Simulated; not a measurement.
# A sum rule for Si

Si, cubic, space group Fd3̄m (No. 227), a = 5.427 Å. The run used LDA, from independent transitions between the bands, on a mesh of 12 × 12 × 12 k-points with the bands interpolated in between, with Gaussian lines of 0.17 eV full width.

By the Kramers–Kronig relation, ε₂ at all energies fixes ε₁ at zero, which with the ions held still is ε∞.

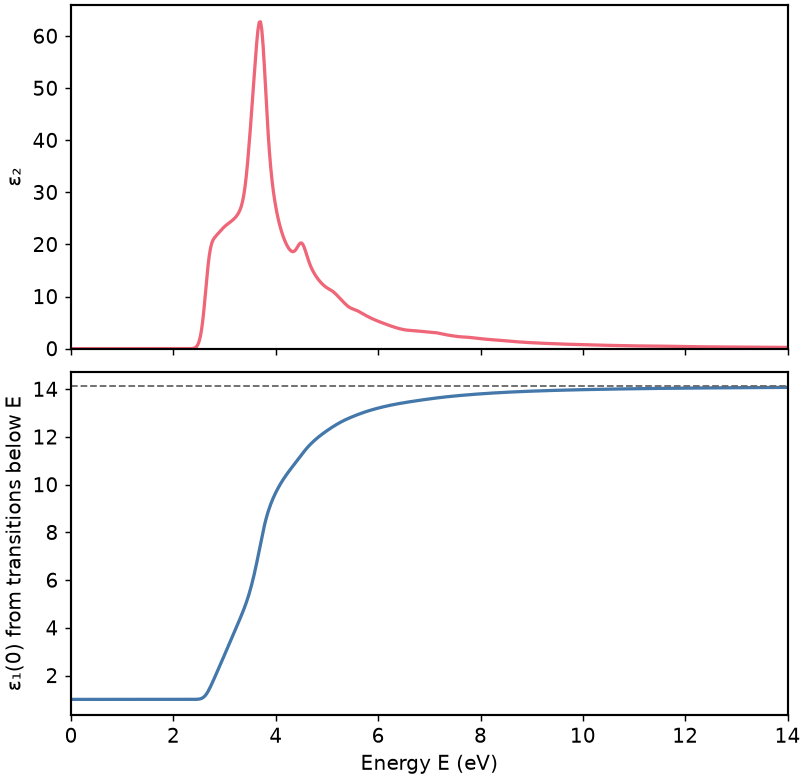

The lower curve adds up the transitions by ε₁(0) = 1 + (2/π) ∫ ε₂(E)/E dE, from zero to the energy on the axis. The dashed line marks where the run's own curve of ε₁ starts, 14.12. Half of what exceeds 1 is reached at 3.7 eV; transitions above 8 eV add 0.31. The integral ends at 14.08, within one per cent of that line. Weighted with E instead of 1/E, the same integral counts electrons: up to 14 eV it comes to 3.4 electrons an atom.

Without local fields ε∞ as a rule comes out larger than with them. LDA as a rule gives too small a gap, and with it too large a dielectric constant.

The crystal structure behind this run, an ordinary form of Si, was measured under non-ambient conditions.

Unless a measurement is named, the values are calculated.

The run (SCF, optical response and bands, LDA, Si, 2 atoms, k-mesh 7×7×7, cutoff 420 eV, dense mesh 12×12×12) took 3.7 s on 4 threads of Arm Neoverse V1, shared host.
